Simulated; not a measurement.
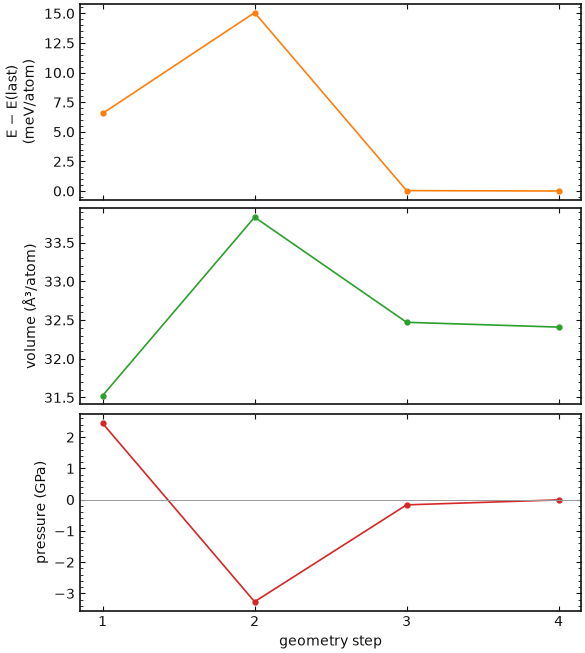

History of a geometry optimisation. Atoms and cell relax. A closing SCF on a freshly chosen basis isn't drawn.

```
crystal:
  lattice:
    - [0.0, 3.159, 3.159]
    - [3.159, 0.0, 3.159]
    - [3.159, 3.159, 0.0]
  atoms:
    - { symbol: Th, position: [0.0, 0.0, 0.0] }
    - { symbol: Sb, position: [0.5, 0.5, 0.5] }
kpoints:
  mp_grid: { grid: [9, 9, 9] }
scf:
  occupations: { method: fermi_dirac, width: 0.05 }
  lower_state_search: "off"
hamiltonian:
  xc: r2scan
  pseudopotentials: { kind: all_electron, lapw: { basis_error: 0.001 } }
output:
  forces: true
  stress: true
relax:
  f_tol: 0.005
  max_steps: 80
  cell: {}
basis:
  xc_grid: 4
```

Launched with:
```bash
dft run input.yaml --threads 1 --pin off --max-ram 2048MiB --backend cpu --events-out ev --progress --plain --runs-dir out
```

How did it end, and what did it gain?

Answer. The optimisation met its thresholds at geometry 4, counting the start as the first. The energy fell by about 6.6 meV/atom from the first step to the last. Step 2 went uphill and was rejected by the line search. All forces vanish by symmetry, so only the cell moves.

What happens to the cell?

Answer. The volume grows from 31.5 to 32.4 Å³ per atom (+3 %), overshooting to 33.8 at step 2, as the pressure goes from 2.4 GPa to about 0 GPa. The start was compressed.

Timing: the run behind this (2 atoms in its input) took 27 s of wall time on one thread (processor not recorded). The program was a development build.
